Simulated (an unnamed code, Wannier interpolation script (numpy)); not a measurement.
## CdSe: cost and accuracy of the Hall conductivities

Aim: repeat the whole chain for CdSe with tighter settings, and see what each step buys.

Method: PBE, plane waves, spinors with spin–orbit coupling; Wannier interpolation on the unnamed code's states.

**1. Starting point**

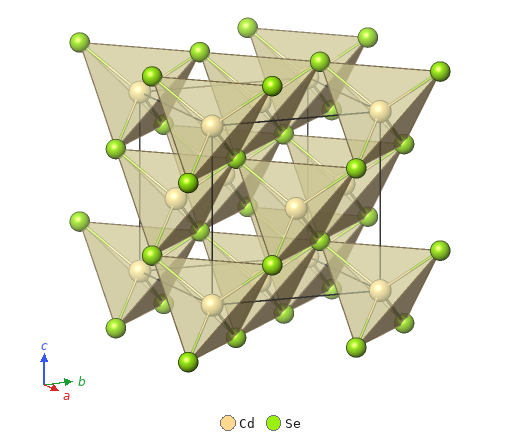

The starting structure, seen slightly off an axis (cadmium orange, selenium green). This picture shows the conventional cell, with its axes. Some periodic images of atoms are drawn too.

As a file:

```cif
data_structure
_symmetry_space_group_name_H-M 'F-43m'
_symmetry_Int_Tables_number 216
_cell_length_a 6.1405
_cell_length_b 6.1405
_cell_length_c 6.1405
_cell_angle_alpha 90.000
_cell_angle_beta 90.000
_cell_angle_gamma 90.000
_cell_volume 231.54
loop_
_atom_site_label
_atom_site_type_symbol
_atom_site_symmetry_multiplicity
_atom_site_Wyckoff_symbol
_atom_site_fract_x
_atom_site_fract_y
_atom_site_fract_z
_atom_site_occupancy
Cd1 Cd 4 a 0.00000 0.00000 0.00000 1
Se1 Se 4 c 0.25000 0.25000 0.25000 1
```

The cell is taken from the Materials Project. The cell comes from a database of computed structures and need not be a phase that has been made.

**2. The state with spin–orbit coupling, the unnamed code**

A spin Hall current needs spin–orbit coupling here, so the states are spinors from the start. The run fixes the density and the energy scale for the windows of the Wannier step. A path through the zone is solved too, as a test for the model.

input.yaml

```yaml
crystal:
  lattice:
    - [0.0, 3.0702711986, 3.0702711986]
    - [3.0702711986, 0.0, 3.0702711986]
    - [3.0702711986, 3.0702711986, 0.0]
  atoms:
    - { symbol: Cd, position: [0.0, 0.0, 0.0] }
    - { symbol: Se, position: [0.75, 0.75, 0.75] }
kpoints:
  mp_grid: { grid: [5, 5, 5] }
  band_path:
    path:
      - [0.0, 0.0, 0.0]
      - [-0.5, -0.5, 0.0]
      - [-0.375, -0.375, 0.25]
      - [-0.375, 0.0, 0.375]
      - [0.0, 0.0, 0.0]
      - [0.0, 0.0, 0.5]
    npoints: 15
scf:
  occupations: { method: fermi_dirac, width: 0.05 }
  n_extra_bands: 4
  max_iter: 120
hamiltonian:
  xc: pbe
magnetization:
  noncollinear: true
  spin_orbit: true
output:
  write_bands: true
  eigenvalues: true
checkpoint:
  write: ck
```

Started as:

```console
> dft run input.yaml --threads 4 --pin off --max-ram 9216MiB --backend cpu --events-out ev --progress --plain --runs-dir out
```

Numbers of over 12 decimals in the logs are rounded to 6 here.

Output:

```text
scf.n_extra_bands = 4 over 36 filled bands (N_el = 36.0): the run solves 40 bands
Engine: dft, x86_64-unknown-linux-gnu
Pseudopotentials: kind: paw_fr
Pseudopotential: Cd, paw_fr, valence charge 20, recommended cutoff 420 eV (normal), Cd.paw#standard-fr
Pseudopotential: Se, paw_fr, valence charge 16, recommended cutoff 420 eV (normal), Se.paw#standard-fr
Functional definition: PBE
[...]
--- Band table (eV; the first three rows and the last of 10) ---
  k-point 0: bands = [... 32 lower, 7.2002, 7.2002, 7.2002, 7.2002, 7.6271, 7.6271, 12.7368, 12.7368]
  k-point 1: bands = [... 32 lower, 6.6912, 6.6912, 6.9171, 6.9408, 9.1255, 9.1255, 12.7770, 12.7770]
  k-point 2: bands = [... 32 lower, 6.3097, 6.3097, 6.5400, 6.5541, 9.4464, 9.4464, 13.4487, 13.4487]
  k-point 9: bands = [... 32 lower, 4.8316, 4.9378, 5.4685, 5.5194, 11.5490, 11.6739, 12.0455, 12.0765]
[key lines of the parts left out:]
SCF converged after 7 iterations
Magnetization: |M| = 0.0000 μB,  M = (+0.0000, +0.0000, +0.0000) μB
Free energy (F): -13727.630805 eV
Fermi energy:    7.431685 eV
```

Run time: 3.2 s. Hardware: 4 threads of Intel Xeon 6975P-C (Granite Rapids), shared host; peak memory 0.61 GiB.

Read from the output:

```yaml
fermi_energy: 7.432 eV
gap_the_smaller_of_mesh_and_path: 0.426 eV
```

The run, held to time reversal, converged; its Fermi energy lies at 7.43 eV on this program's zero.

**3. Overlaps and projections**

Hall sums need up to millions of k-points, far too many to solve directly. Wannier functions carry the Hamiltonian from a coarse mesh to any point. States in the frozen window are kept exactly on the mesh, and the wide outer window gives the s and p orbitals states to project on.

Trial orbitals: Cd 5s, Cd 4d, Se 4s and Se 4p (20 spinor functions). The windows are counted from 7.41 eV, midway between the highest filled and the lowest empty state of the run before: outer to 10.0 eV above it, frozen to -0.1 eV.

input.yaml, the sections that differ from step 2:

```yaml
kpoints:
  mp_grid: { grid: [5, 5, 5] }
checkpoint:
  read: ck
output:
  wannier:
    kmesh: [3, 3, 3]
    projections:
      - { species: Cd, l: s, shell: 5 }
      - { species: Cd, l: d, shell: 4 }
      - { species: Se, l: s, shell: 4 }
      - { species: Se, l: p, shell: 4 }
    seedname: w
    disentanglement: { window: [-5.5, 17.41], frozen_window: [-5.5, 7.28] }
# crystal, scf, hamiltonian, magnetization: as in step 2
```

Output:

```text
[...]
Crystal: 2 atoms, lattice volume = 57.884 Å³
Basis set: ecut = 420 eV, 1139 PW (Γ)
Bands: 40, of which v1, the nominal top of the filled ones, is band 36 counted from 1 (35 counted from 0)
Symmetry: 24 space group operations + 24 with time reversal
[...]
k-points: 10 of 125 (time reversal used)
Projection manifold: j_resolved (fully-relativistic pseudo-atomic orbitals)
[...]
--- Band table (eV; the first three rows and the last of 10) ---
  k-point 0: bands = [... 32 lower, 7.2002, 7.2002, 7.2002, 7.2002, 7.6271, 7.6271, 12.7368, 12.7368]
  k-point 1: bands = [... 32 lower, 6.6912, 6.6912, 6.9171, 6.9408, 9.1255, 9.1255, 12.7770, 12.7770]
  k-point 2: bands = [... 32 lower, 6.3097, 6.3097, 6.5400, 6.5541, 9.4465, 9.4465, 13.4487, 13.4487]
  k-point 9: bands = [... 32 lower, 4.8316, 4.9378, 5.4685, 5.5194, 11.5490, 11.6739, 12.0456, 12.0765]
[key lines of the parts left out:]
SCF converged after 2 iterations
Magnetization: |M| = 0.0000 μB,  M = (+0.0000, +0.0000, +0.0000) μB
Free energy (F): -13727.630805 eV
Fermi energy:    7.431712 eV
```

Wall time 2.3 s (4 threads); peak memory 0.55 GiB.

The run wrote the overlaps, projections and energies for the next step.

**4. Interpolation on dense meshes**

The spin Berry curvature peaks sharply where spin–orbit coupling splits states near the Fermi energy, so the sum is repeated on finer meshes, and a temperature smooths the occupation step.

A script picks the subspace from the projections, lowers the spread by a short descent, and takes spin and orbital operators from the orthonormalised projections. Pairs of states closer than 0.02 eV are damped in the spin and orbital sums (the key broadening serves the optics alone). Meshes are rounded to multiples of the Wannier mesh, and the results are averaged over the point group, which imposes its zeros and equalities. The tops of the windows are set anew from the energies on the Wannier mesh. 

berry.in

```
seed = w
model = projections
fermi_energy = 7.41363
temperature = 300
threads = 4
meshes = 27 27 27  60 60 60  90 90 90
reduce_mesh = true
outer_window = -5.5 15.69
frozen_window = -5.5 7.53
subspace_iterations = 15
spread_steps = 150
start = atomic
broadening = 0.2
plane = -0.0 -0.5 -0.5  0 1 0  0 0 1
plane_points = 61
bands_file = bands.tsv
path = 0 0 0  -0.5 -0.5 0  -0.375 -0.375 0.25  -0.375 -0 0.375  0 0 0  0 0 0.5
check_window = 0.51
```

Started as:

```console
> python berry.py berry.in
```

Output:

```text
Wannier interpolation of Berry-phase quantities

 bands 46, functions 20, k-points 27 (3 3 3), neighbours 8
 states in the outer window: 26 to 26; frozen: 18 to 18
 subspace: Omega_I = 18.3102 A^2 after 12 iterations; least singular value of the projections 5.45e-01; spread descent 11 steps; share on the trial orbitals 0.9936
 total spread 23.3523 A^2
   n      centre (A)                     spread (A^2)
   1    0.0000    0.0000    0.0000     2.2589
   2    0.0000    0.0000    0.0000     2.2589
   3    0.0000    0.0000    0.0000     0.5578
   4    0.0000    0.0000    0.0000     0.5578
   5    0.0000    0.0000    0.0000     0.5642
   6    0.0000    0.0000    0.0000     0.5642
[...]
sums are averaged over 48 operations of the point group (24 with time reversal)

 bands on the path within 0.51 eV of the Fermi level: miss against the run's own, r.m.s. 11.7 meV, largest 29 meV (115 levels)
 model ready after 0 s

 anomalous Hall conductivity at the Fermi level (S/cm)
   mesh            T = 0: yz          zx          xy    |  T: yz          zx          xy       seconds   points summed
   27   27   27          0.0         0.0         0.0  |         0.0         0.0         0.0       3.1     19683
   60   60   60          0.0         0.0         0.0  |         0.0         0.0         0.0       1.2      6912
   90   90   90          0.0         0.0         0.0  |         0.0         0.0         0.0       3.2     20304
 mesh 27 27 27: spin Hall z:xy x:yz y:zx     -10.5     -10.5     -10.5; orbital    -157.5    -157.5    -157.5; Nernst   0.000   0.000   0.000
 mesh 60 60 60: spin Hall z:xy x:yz y:zx     -10.6     -10.6     -10.6; orbital    -157.6    -157.6    -157.6; Nernst   0.000   0.000   0.000
 mesh 90 90 90: spin Hall z:xy x:yz y:zx     -10.6     -10.6     -10.6; orbital    -157.6    -157.6    -157.6; Nernst   0.000   0.000   0.000
 largest part removed by the averaging on the shifted mesh 27 27 27 (noise of model and mesh): ahc 0, shc 0, ohc 0

 at the Fermi level, T = 300 K: states below 18.000, density of states 0.000 /eV a cell
[...]
plasma energies xx yy zz (eV):    0.004    0.004    0.004
[...]
spin Hall conductivity ((hbar/e) S/cm); rows current, columns field
   x         0.0        0.0        0.0
             0.0        0.0      -10.6
             0.0       10.6        0.0
   y         0.0        0.0       10.6
             0.0        0.0        0.0
           -10.6        0.0        0.0
   z         0.0      -10.6        0.0
            10.6        0.0        0.0
             0.0        0.0        0.0
 orbital (atom-centred) Hall conductivity ((hbar/e) S/cm); rows current, columns field
   x         0.0        0.0        0.0
             0.0        0.0     -157.6
             0.0      157.6        0.0
   y         0.0        0.0      157.6
             0.0        0.0        0.0
          -157.6        0.0        0.0
   z         0.0     -157.6        0.0
           157.6        0.0        0.0
             0.0        0.0        0.0
[...]
curvature map on 61 x 61 points: largest |Omega| x y z (A^2)        0.0        3.4        3.4

 done after 9 s
```

It took 8.8 s on 4 threads; peak memory 0.12 GiB; 30 s of CPU time.

The frozen window ends too close to the Fermi energy, so its sums are not taken as properties.

Numbers from this step:

```yaml
least_singular_value_of_the_projections: 0.5449
miss_along_the_path_near_the_fermi_energy_r_m_s: 0.01168 eV
miss_along_the_path_near_the_fermi_energy_largest: 0.02919 eV
```

**5. SCF on spinors, the unnamed code**

The chain is run anew with the self-consistent mesh and the Wannier mesh raised together, so their effects aren't told apart.

input.yaml, the sections that differ from step 3:

```yaml
kpoints:
  mp_grid: { grid: [6, 6, 6] }
  band_path:
    path:
      - [0.0, 0.0, 0.0]
      - [-0.5, -0.5, 0.0]
      - [-0.375, -0.375, 0.25]
      - [-0.375, 0.0, 0.375]
      - [0.0, 0.0, 0.0]
      - [0.0, 0.0, 0.5]
    npoints: 15
output:
  write_bands: true
  eigenvalues: true
checkpoint:
  write: ck
# crystal, scf, hamiltonian, magnetization: as in step 3
```

Started as:

```console
> dft run input.yaml --threads 4 --pin off --max-ram 9216MiB --backend cpu --events-out ev --progress --plain --runs-dir out
```

Output:

```text
[...]
Crystal: 2 atoms, lattice volume = 57.884 Å³
Basis set: ecut = 420 eV, 1139 PW (Γ)
Bands: 40, of which v1, the nominal top of the filled ones, is band 36 counted from 1 (35 counted from 0)
Symmetry: 24 space group operations + 24 with time reversal
[...]
k-points: 16 of 216 (time reversal used)
Projection manifold: j_resolved (fully-relativistic pseudo-atomic orbitals)
[...]
--- Band table (eV; the first three rows and the last of 16) ---
  k-point 0: bands = [... 32 lower, 7.1942, 7.1942, 7.1942, 7.1942, 7.6243, 7.6243, 12.7354, 12.7354]
  k-point 1: bands = [... 32 lower, 6.7581, 6.7581, 6.9838, 7.0057, 8.9287, 8.9287, 12.7212, 12.7212]
  k-point 2: bands = [... 32 lower, 6.4037, 6.4037, 6.6310, 6.6519, 9.4390, 9.4390, 13.4395, 13.4395]
  k-point 15: bands = [... 32 lower, 4.9307, 5.0631, 5.0778, 5.1252, 11.4277, 11.4770, 11.5717, 11.6861]
[key lines of the parts left out:]
SCF converged after 7 iterations
Magnetization: |M| = 0.0000 μB,  M = (+0.0000, +0.0000, +0.0000) μB
Free energy (F): -13727.639922 eV
Fermi energy:    7.428741 eV
```

The job ended after 3.6 s (4 threads; peak memory 0.56 GiB).

This step gave:

| Property | Result |
| --- | --- |
| Fermi energy | 7.429 eV |
| gap, the smaller of mesh and path | 0.43 eV |

The run, held to time reversal, converged; its Fermi energy lies at 7.43 eV on this program's zero.

Against the run before, the free energy moves by -4.6 meV an atom.

**6. Wannier functions**

The Wannier step is made anew for this run.

Trial orbitals: Cd 5s, Cd 4d, Se 4s and Se 4p (20 spinor functions). The windows are counted from 7.41 eV, midway between the highest filled and the lowest empty state of the run before: outer to 10.0 eV above it, frozen to -0.1 eV.

input.yaml, the sections that differ from step 5:

```yaml
kpoints:
  mp_grid: { grid: [6, 6, 6] }
checkpoint:
  read: ck
output:
  wannier:
    kmesh: [4, 4, 4]
    projections:
      - { species: Cd, l: s, shell: 5 }
      - { species: Cd, l: d, shell: 4 }
      - { species: Se, l: s, shell: 4 }
      - { species: Se, l: p, shell: 4 }
    seedname: w
    disentanglement: { window: [-5.51, 17.41], frozen_window: [-5.51, 7.27] }
# crystal, scf, hamiltonian, magnetization: as in step 5
```

Output:

```text
[...]
Crystal: 2 atoms, lattice volume = 57.884 Å³
Basis set: ecut = 420 eV, 1139 PW (Γ)
Bands: 40, of which v1, the nominal top of the filled ones, is band 36 counted from 1 (35 counted from 0)
Symmetry: 24 space group operations + 24 with time reversal
[...]
k-points: 16 of 216 (time reversal used)
Projection manifold: j_resolved (fully-relativistic pseudo-atomic orbitals)
[...]
--- Band table (eV; the first three rows and the last of 16) ---
  k-point 0: bands = [... 32 lower, 7.1942, 7.1942, 7.1942, 7.1942, 7.6244, 7.6244, 12.7354, 12.7354]
  k-point 1: bands = [... 32 lower, 6.7581, 6.7581, 6.9838, 7.0057, 8.9288, 8.9288, 12.7213, 12.7213]
  k-point 2: bands = [... 32 lower, 6.4037, 6.4037, 6.6310, 6.6519, 9.4390, 9.4390, 13.4395, 13.4395]
  k-point 15: bands = [... 32 lower, 4.9307, 5.0631, 5.0778, 5.1252, 11.4278, 11.4771, 11.5717, 11.6862]
[key lines of the parts left out:]
SCF converged after 2 iterations
Magnetization: |M| = 0.0000 μB,  M = (+0.0000, +0.0000, +0.0000) μB
Free energy (F): -13727.639922 eV
Fermi energy:    7.428768 eV
```

Wall time 3.5 s (4 threads); peak memory 0.57 GiB.

The run wrote the overlaps, projections and energies for the next step.

**7. Interpolation on dense meshes**

The script again builds its own model from the overlaps and sums it.

berry.in

```
seed = w
model = projections
fermi_energy = 7.40924
temperature = 300
threads = 4
meshes = 28 28 28  60 60 60  88 88 88
reduce_mesh = true
outer_window = -5.51 17.14
frozen_window = -5.51 7.52
subspace_iterations = 15
spread_steps = 150
start = atomic
broadening = 0.1
plane = -0.5 -0.0 -0.5  1 0 0  0 0 1
plane_points = 61
bands_file = bands.tsv
path = 0 0 0  -0.5 -0.5 0  -0.375 -0.375 0.25  -0.375 -0 0.375  0 0 0  0 0 0.5
check_window = 0.52
```

Started as:

```console
> python berry.py berry.in
```

Output:

```text
Wannier interpolation of Berry-phase quantities

 bands 50, functions 20, k-points 64 (4 4 4), neighbours 8
 states in the outer window: 26 to 31; frozen: 18 to 18
 subspace: Omega_I = 19.8458 A^2 after 15 iterations; least singular value of the projections 5.28e-01; spread descent 13 steps; share on the trial orbitals 0.9923
 total spread 24.9195 A^2
   n      centre (A)                     spread (A^2)
   1    0.0000    0.0000    0.0000     2.3912
   2    0.0000    0.0000    0.0000     2.3912
   3    0.0000    0.0000    0.0000     0.5676
   4    0.0000    0.0000    0.0000     0.5676
   5    0.0000    0.0000    0.0000     0.5819
   6    0.0000    0.0000    0.0000     0.5819
[...]
sums are averaged over 48 operations of the point group (24 with time reversal)

 bands on the path within 0.52 eV of the Fermi level: miss against the run's own, r.m.s. 105.4 meV, largest 373 meV (108 levels)
 model ready after 1 s

 anomalous Hall conductivity at the Fermi level (S/cm)
   mesh            T = 0: yz          zx          xy    |  T: yz          zx          xy       seconds   points summed
   28   28   28          0.0         0.0         0.0  |         0.0         0.0         0.0       4.9     21952
   60   60   60          0.0         0.0         0.0  |         0.0         0.0         0.0       1.6      7680
   88   88   88          0.0         0.0         0.0  |         0.0         0.0         0.0       4.4     20992
 mesh 28 28 28: spin Hall z:xy x:yz y:zx     -10.9     -10.9     -10.9; orbital    -135.0    -135.0    -135.0; Nernst   0.000   0.000   0.000
 mesh 60 60 60: spin Hall z:xy x:yz y:zx     -10.9     -10.9     -10.9; orbital    -135.0    -135.0    -135.0; Nernst   0.000   0.000   0.000
 mesh 88 88 88: spin Hall z:xy x:yz y:zx     -10.9     -10.9     -10.9; orbital    -135.0    -135.0    -135.0; Nernst   0.000   0.000   0.000
 largest part removed by the averaging on the shifted mesh 28 28 28 (noise of model and mesh): ahc 0, shc 0, ohc 0

 at the Fermi level, T = 300 K: states below 18.000, density of states 0.000 /eV a cell
[...]
plasma energies xx yy zz (eV):    0.004    0.004    0.004
[...]
spin Hall conductivity ((hbar/e) S/cm); rows current, columns field
   x         0.0        0.0        0.0
             0.0        0.0      -10.9
             0.0       10.9        0.0
   y         0.0        0.0       10.9
             0.0        0.0        0.0
           -10.9        0.0        0.0
   z         0.0      -10.9        0.0
            10.9        0.0        0.0
             0.0        0.0        0.0
 orbital (atom-centred) Hall conductivity ((hbar/e) S/cm); rows current, columns field
   x         0.0        0.0        0.0
             0.0        0.0     -135.0
             0.0      135.0        0.0
   y         0.0        0.0      135.0
             0.0        0.0        0.0
          -135.0        0.0        0.0
   z         0.0     -135.0        0.0
           135.0        0.0        0.0
             0.0        0.0        0.0
[...]
curvature map on 61 x 61 points: largest |Omega| x y z (A^2)        2.3        0.0        2.3

 done after 13 s
```

The job ended after 14 s (4 threads; peak memory 0.16 GiB; 42 s of CPU time).

The model misses the run's bands near the Fermi energy by more than 50 meV r.m.s. or 400 meV, so its sums are not taken as properties.

This step gave:

| Item | Value |
| --- | --- |
| least singular value of the projections | 0.5284 |
| miss along the path near the Fermi energy, r.m.s. | 0.1054 eV |
| miss along the path near the Fermi energy, largest | 0.3733 eV |

**8. SCF on spinors, the unnamed code**

The chain is run anew with the self-consistent mesh and the Wannier mesh raised together, so their effects aren't told apart.

input.yaml, the sections that differ from step 6:

```yaml
kpoints:
  mp_grid: { grid: [8, 8, 8] }
  band_path:
    path:
      - [0.0, 0.0, 0.0]
      - [-0.5, -0.5, 0.0]
      - [-0.375, -0.375, 0.25]
      - [-0.375, 0.0, 0.375]
      - [0.0, 0.0, 0.0]
      - [0.0, 0.0, 0.5]
    npoints: 15
output:
  write_bands: true
  eigenvalues: true
checkpoint:
  write: ck
# crystal, scf, hamiltonian, magnetization: as in step 6
```

Started as:

```console
> dft run input.yaml --threads 4 --pin off --max-ram 9216MiB --backend cpu --events-out ev --progress --plain --runs-dir out
```

Output:

```text
[...]
Crystal: 2 atoms, lattice volume = 57.884 Å³
Basis set: ecut = 420 eV, 1139 PW (Γ)
Bands: 40, of which v1, the nominal top of the filled ones, is band 36 counted from 1 (35 counted from 0)
Symmetry: 24 space group operations + 24 with time reversal
[...]
k-points: 29 of 512 (time reversal used)
Projection manifold: j_resolved (fully-relativistic pseudo-atomic orbitals)
[...]
--- Band table (eV; the first three rows and the last of 29) ---
  k-point 0: bands = [... 32 lower, 7.1911, 7.1911, 7.1911, 7.1911, 7.6230, 7.6230, 12.7346, 12.7346]
  k-point 1: bands = [... 32 lower, 6.8393, 6.8393, 7.0630, 7.0811, 8.6208, 8.6208, 12.7211, 12.7211]
  k-point 2: bands = [... 32 lower, 6.5707, 6.5707, 6.7965, 6.8211, 9.3160, 9.3160, 12.9687, 12.9687]
  k-point 28: bands = [... 32 lower, 4.8328, 4.9888, 5.0091, 5.0211, 11.8853, 12.0658, 12.2776, 12.3128]
[key lines of the parts left out:]
SCF converged after 7 iterations
Magnetization: |M| = 0.0000 μB,  M = (+0.0000, +0.0000, +0.0000) μB
Free energy (F): -13727.643831 eV
Fermi energy:    7.433454 eV
```

It took 4.5 s on 4 threads; peak memory 0.61 GiB.

Read from the output:

```yaml
fermi_energy: 7.433 eV
gap_the_smaller_of_mesh_and_path: 0.432 eV
```

The run, held to time reversal, converged; its Fermi energy lies at 7.43 eV on this program's zero.

Against the run before, the free energy moves by -2.0 meV an atom.

(Part 1 of 2 ends here.)

[Logs and program files are shortened in this print: banners, set-up blocks, solver, clock and traceback lines can be left out without a mark of their own.]

[Logs are printed without paths, hosts, clocks, repeated set-up lines and the standing remarks that a program may print on its own settings, such as how far it seeks lower states.]

[Hosts, paths, dates, database ids (printed as entryN), source tags and the programs' standing remarks are cut or masked in the printed files.]

[Where a cell is said to come from a database of computed structures, the database is the Materials Project.]

[Lattice constants of own cells that a recipe calls measured were typed without a cited source.]
